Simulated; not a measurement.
**What a change does: single-point calculation on Ag3Sb**

System: Ag3Sb (Pmm2, 4 atoms in the cell).
Method of run 1: DFT, r2SCAN, plane waves, PAW, no spin polarisation.

The structure derives from an entry of the Crystallography Open Database. Text and figures count atoms from 1; the logs count them from 0 in places.

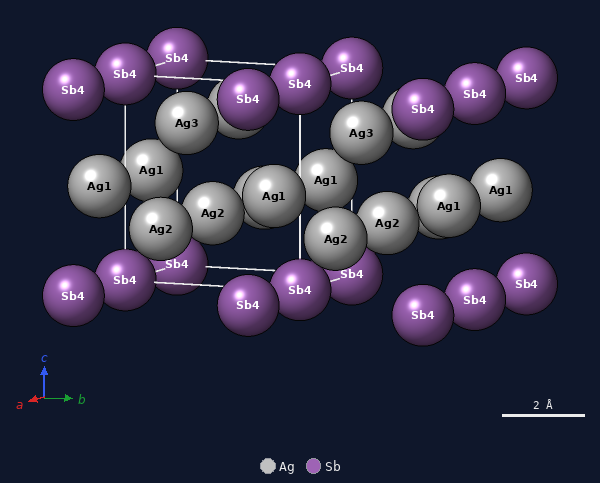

The structure (spheres-only view of the cell of the calculation, repeated 2 × 2 × 1, seen slightly off an axis; atoms are numbered from 1 in the order of the input). An atom can appear more than once, as a periodic image.

Input file, run 1:
```yaml
crystal:
  lattice:
    - [3.1939510976, 0.0, 0.0]
    - [0.0, 4.6466614514, 0.0]
    - [0.0, 0.0, 5.0738250336]
  atoms:
    - { symbol: Ag, position: [0.5, 0.0, 0.4971027306] }
    - { symbol: Ag, position: [0.0, 0.5, 0.3515002996] }
    - { symbol: Ag, position: [0.5, 0.5, 0.8275822279] }
    - { symbol: Sb, position: [0.0, 0.0, 0.0038147419] }
basis:
  ecutwfc: 500
  ecutrho_ratio: 4
kpoints:
  mp_grid: { grid: [12, 8, 8] }
hamiltonian:
  xc: r2scan
scf:
  occupations: { method: gaussian, width: 0.05 }
  n_extra_bands: 1
output:
  forces: true
  stress: true
accuracy: medium
```

Launched with:
```bash
dft run input.yaml --threads 4 --pin off --max-ram 9216MiB --backend cpu --events-out ev --progress --plain --runs-dir out
```

Hardware: 4 threads of Arm Neoverse V1, 24 GiB of memory available, shared host.

Output, shortened to warnings, some set-up lines, iterations and results (run 1):
```
Basis set: ecut = 500 eV, 1909 PW (Γ), exchange–correlation on 96×144×160 points (64 copies of the dense FFT grid, shifted against one another)
Symmetry: 4 space group operations
k-points: 175 of 768 (time reversal used)
Initial density: superposition of atomic densities (neutral atoms: chi_scale 0, normalization atom), corrected by the library's trained network
[...]
SCF iter   1: F=—  HF=-29310.468153 eV  |F-HF|=—  |Δ(HF+E_count)|=         —  Δρ=9.94e-3  dr2=6.70e-2  dr2_τ=2.67e-3  ethr=1.77e-3  ⟨swp⟩=5.8  Hψ=22312  notcnv=0
SCF iter   2: F=—  HF=-29310.465447 eV  |F-HF|=—  |Δ(HF+E_count)|=   2.71e-3  Δρ=4.87e-3  dr2=1.11e-2  dr2_τ=1.53e-3  ethr=9.31e-5  ⟨swp⟩=2.0  Hψ=11685  notcnv=0
SCF iter   3: F=—  HF=-29310.467026 eV  |F-HF|=—  |Δ(HF+E_count)|=   1.58e-3  Δρ=1.80e-3  dr2=1.87e-3  dr2_τ=7.62e-5  ethr=1.54e-5  ⟨swp⟩=2.0  Hψ=9685  notcnv=0
SCF iter   4: F=—  HF=-29310.467496 eV  |F-HF|=—  |Δ(HF+E_count)|=   4.71e-4  Δρ=4.30e-4  dr2=2.15e-4  dr2_τ=4.29e-6  ethr=2.60e-6  ⟨swp⟩=2.0  Hψ=9798  notcnv=0
SCF iter   5: F=—  HF=-29310.467558 eV  |F-HF|=—  |Δ(HF+E_count)|=   6.22e-5  Δρ=1.34e-4  dr2=1.65e-5  dr2_τ=7.04e-7  ethr=2.99e-7  ⟨swp⟩=2.0  Hψ=9802  notcnv=0
SCF iter   6: F=—  HF=-29310.467568 eV  |F-HF|=—  |Δ(HF+E_count)|=   9.66e-6  Δρ=5.29e-5  dr2=1.97e-6  dr2_τ=1.41e-7  ethr=2.30e-8  ⟨swp⟩=2.0  Hψ=11195  notcnv=0
SCF iter   7: F=—  HF=-29310.467568 eV  |F-HF|=—  |Δ(HF+E_count)|=   1.51e-8  Δρ=1.44e-5  dr2=1.53e-7  dr2_τ=6.43e-9  ethr=2.74e-9  ⟨swp⟩=2.0  Hψ=12082  notcnv=0
SCF iter   8: F=-29310.467568 eV  HF=-29310.467568 eV  |F-HF|=7.85e-9  |Δ(HF+E_count)|=   1.45e-7  Δρ=4.82e-6  dr2=2.32e-8  dr2_τ=5.08e-10  ethr=1.39e-10  ⟨swp⟩=4.5  Hψ=23420 …
SCF 1 converged in 8 iterations: F = -29310.467568 eV  dr2 = 2.32e-8
SCF converged after 8 iterations
Free energy (F): -29310.467568 eV
Harris-Foulkes:  -29310.467568 eV  (|F-HF|=7.85e-9)
Internal energy: -29310.466935 eV  (E = F + TS)
E sigma→0 (E₀):  -29310.467252 eV
Entropy (-TS):   -0.000633 eV (-0.158 meV/atom)
Fermi energy:    16.320433 eV
--- Per-component energies (eV) ---
  E_band       = -927.442338
  E_kinetic    = 1792.410046
  E_local      = -8355.802004  (includes V_loc(G=0)·N_el)
  E_nonlocal   = 608.055065
  E_hartree    = 3823.213664
  E_xc         = -663.364035
  E_vxc        = -892.775905  (∫ρ·V_xc dr)
  E_paw        = -16369.866807  (= ΣΔE_a)
  E_vpaw       = -1789.644526  (= ΣTr[D̂ρ^β])
  E_aug_tail   = 0.000179  (compensation charges beyond the density's cutoff)
  E_vtau       = 63.882252  (kinetic-family band-sum trace: ∫τ·v_τ [+ j·A + Jᵃ·Aᵃ] dr)
  E_ewald      = -10144.091146
  E_core_change = -1.021895  (= ΣΔE_core)
  E_smearing   = -0.000633  (= −TS)
  E_closure    = -0.000000  (closes the sum)
  Σ components = -29310.467568   (vs F -29310.467568, Δ=0.00e0)
--- Forces (eV/Å), atoms counted from 1 ---
  atom   1  Ag     0.00000000    -0.00000000    -0.00014039
  atom   2  Ag    -0.00000000     0.00000000    -0.01323084
  atom   3  Ag     0.00000000    -0.00000000     0.00859791
  atom   4  Sb     0.00000000     0.00000000     0.00474600
  max |Σ_I F_I| component: 2.73e-5 eV/Å
--- Stress (GPa, compression-positive) ---
        4.278777       0.000000       0.000000
        0.000000       4.185504       0.000000
        0.000000       0.000000       4.235514
  P = ⅓ Tr σ = 4.2333 GPa (42.333 kbar)
```

For run 2 the input was changed thus:
```diff
-  n_extra_bands: 1
-accuracy: medium
+  eigenvalues: true
+  states_by_energy: { minimum_broadening: 0.05 }
```

Predict how the results change.

The energy doesn't change within 0.01 meV per atom. The SCF takes 7 iterations against 8. On the same kind of shared host run 2 took about 12 times as long.

Output, shortened to warnings, some set-up lines, iterations and results (run 2):
```
Basis set: ecut = 500 eV, 1909 PW (Γ), exchange–correlation on 96×144×160 points (64 copies of the dense FFT grid, shifted against one another)
Symmetry: 4 space group operations
k-points: 175 of 768 (time reversal used)
Initial density: superposition of atomic densities (neutral atoms: chi_scale 0, normalization atom), corrected by the library's trained network
[...]
SCF iter   1: F=—  HF=-29310.466753 eV  |F-HF|=—  |Δ(HF+E_count)|=         —  Δρ=9.99e-3  dr2=6.80e-2  dr2_τ=2.67e-3  ethr=1.77e-3  ⟨swp⟩=6.5  Hψ=30256  notcnv=0  defer=34
SCF iter   2: F=—  HF=-29310.465057 eV  |F-HF|=—  |Δ(HF+E_count)|=   1.70e-3  Δρ=4.71e-3  dr2=8.69e-3  dr2_τ=1.61e-3  ethr=9.45e-5  ⟨swp⟩=2.0  Hψ=12958  notcnv=0  defer=463
SCF iter   3: F=—  HF=-29310.467043 eV  |F-HF|=—  |Δ(HF+E_count)|=   1.99e-3  Δρ=1.91e-3  dr2=1.89e-3  dr2_τ=7.79e-5  ethr=1.21e-5  ⟨swp⟩=1.9  Hψ=9059  notcnv=0  defer=463
SCF iter   4: F=—  HF=-29310.467501 eV  |F-HF|=—  |Δ(HF+E_count)|=   4.58e-4  Δρ=3.69e-4  dr2=1.51e-4  dr2_τ=3.50e-6  ethr=2.63e-6  ⟨swp⟩=2.0  Hψ=10560  notcnv=0  defer=463
SCF iter   5: F=—  HF=-29310.467555 eV  |F-HF|=—  |Δ(HF+E_count)|=   5.42e-5  Δρ=9.30e-5  dr2=7.37e-6  dr2_τ=3.07e-7  ethr=2.10e-7  ⟨swp⟩=2.0  Hψ=10563  notcnv=0  defer=463
SCF iter   6: F=—  HF=-29310.467568 eV  |F-HF|=—  |Δ(HF+E_count)|=   1.28e-5  Δρ=4.04e-5  dr2=1.10e-6  dr2_τ=8.09e-8  ethr=1.02e-8  ⟨swp⟩=2.0  Hψ=11924  notcnv=0  defer=463
SCF iter   7: F=-29310.467568 eV  HF=-29310.467568 eV  |F-HF|=6.28e-8  |Δ(HF+E_count)|=   1.63e-7  Δρ=1.16e-5  dr2=9.01e-8  dr2_τ=4.27e-9  ethr=1.39e-10  ⟨swp⟩=7.9  Hψ=42426  …
SCF 1 converged in 7 iterations: F = -29310.467568 eV  dr2 = 9.01e-8
NSCF: frozen V_eff on 8 k-points
SCF converged after 7 iterations
Free energy (F): -29310.467568 eV
Harris-Foulkes:  -29310.467568 eV  (|F-HF|=6.28e-8)
Internal energy: -29310.466935 eV  (E = F + TS)
E sigma→0 (E₀):  -29310.467252 eV
Entropy (-TS):   -0.000633 eV (-0.158 meV/atom)
Fermi energy:    16.320479 eV
--- Per-component energies (eV) ---
  E_band       = -927.438486
  E_kinetic    = 1792.410125
  E_local      = -8355.799131  (includes V_loc(G=0)·N_el)
  E_nonlocal   = 608.054076
  E_hartree    = 3823.211389
  E_xc         = -663.364134
  E_vxc        = -892.776046  (∫ρ·V_xc dr)
  E_paw        = -16369.866396  (= ΣΔE_a)
  E_vpaw       = -1789.645855  (= ΣTr[D̂ρ^β])
  E_aug_tail   = 0.000179  (compensation charges beyond the density's cutoff)
  E_vtau       = 63.882248  (kinetic-family band-sum trace: ∫τ·v_τ [+ j·A + Jᵃ·Aᵃ] dr)
  E_ewald      = -10144.091146
  E_core_change = -1.021895  (= ΣΔE_core)
  E_smearing   = -0.000633  (= −TS)
  E_closure    = 0.000000  (closes the sum)
  Σ components = -29310.467568   (vs F -29310.467568, Δ=0.00e0)
--- Forces (eV/Å), atoms counted from 1 ---
  atom   1  Ag     0.00000000    -0.00000000    -0.00010084
  atom   2  Ag    -0.00000000     0.00000000    -0.01314361
  atom   3  Ag     0.00000000    -0.00000000     0.00853981
  atom   4  Sb     0.00000000     0.00000000     0.00472768
  max |Σ_I F_I| component: 2.31e-5 eV/Å
--- Stress (GPa, compression-positive) ---
        4.278570       0.000000       0.000000
        0.000000       4.185242       0.000000
        0.000000       0.000000       4.235304
  P = ⅓ Tr σ = 4.2330 GPa (42.330 kbar)
```

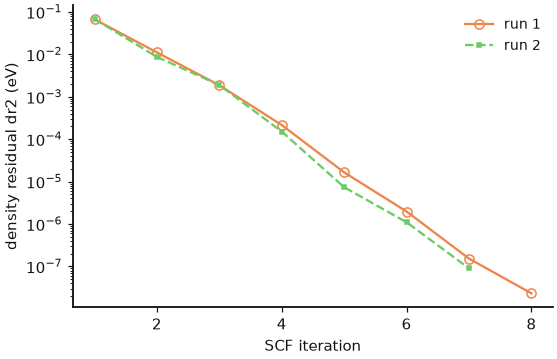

Convergence of the two runs: density residual dr2 against the SCF iteration. Run 1 takes 8 iterations in all, and run 2 takes 7.

The two runs side by side:

| quantity | run 1 | run 2 |
| --- | --- | --- |
| outcome | converged | converged |
| free energy per atom (eV) | −7327.6169 | −7327.6169 |
| pressure (GPa) | 4.23 | 4.23 |
| largest force (eV/Å) | 0.013 | 0.013 |
| SCF iterations | 8 | 7 |
| irreducible k-points | 175 | 175 |
| plane waves at Γ | 1909 | 1909 |
| gap on the mesh (eV) | – | 0.00 |
| wall time (shared host) | 32 s | 6.3 min |
